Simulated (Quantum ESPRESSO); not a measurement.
# MoSi₂: electron bands

MoSi₂, tetragonal, space group I4/mmm (No. 139); a = 3.200 Å and c = 7.861 Å. The bands below were taken from a PBEsol calculation by Quantum ESPRESSO (a plane-wave cutoff of 544 eV and 16 × 16 × 16 k-points). Dots are the computed points. Zero is the Fermi level.

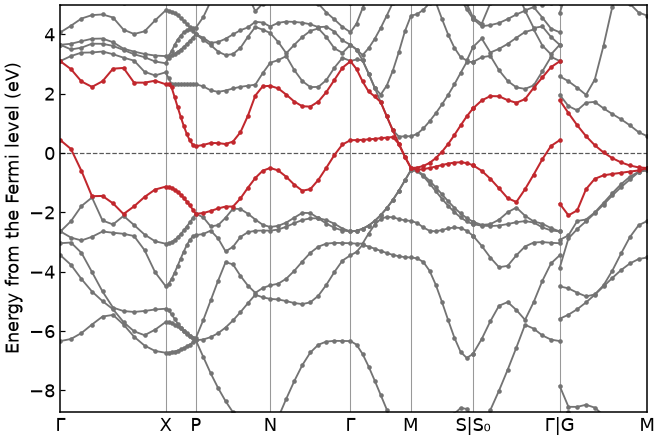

There is no gap: two bands pass through the Fermi level on the path. The lowest of them runs from −2.10 eV between G and M (about 10 % of the way from G) to 0.54 eV between M and Γ (about 30 % of the way from M). Another, higher up, runs from −0.51 eV at M to 3.09 eV at Γ. Spin–orbit coupling isn't included.

Wall times in the study that this comes from, which may hold more runs than are used here (Quantum ESPRESSO's pw.x, PBEsol, Si2Mo, 3 atoms, cutoff 544.2 eV), all on 4 MPI ranks of Arm Neoverse V1, shared host:

| run | k-mesh | wall time |
| --- | --- | --- |
| SCF | 16×16×16 | 53 s |
| bands at fixed density | – | 15 s |

Each time is that of one step. Some steps read the files of earlier runs, which need not all be listed here.

[This study's Quantum ESPRESSO runs used version 7.5.]
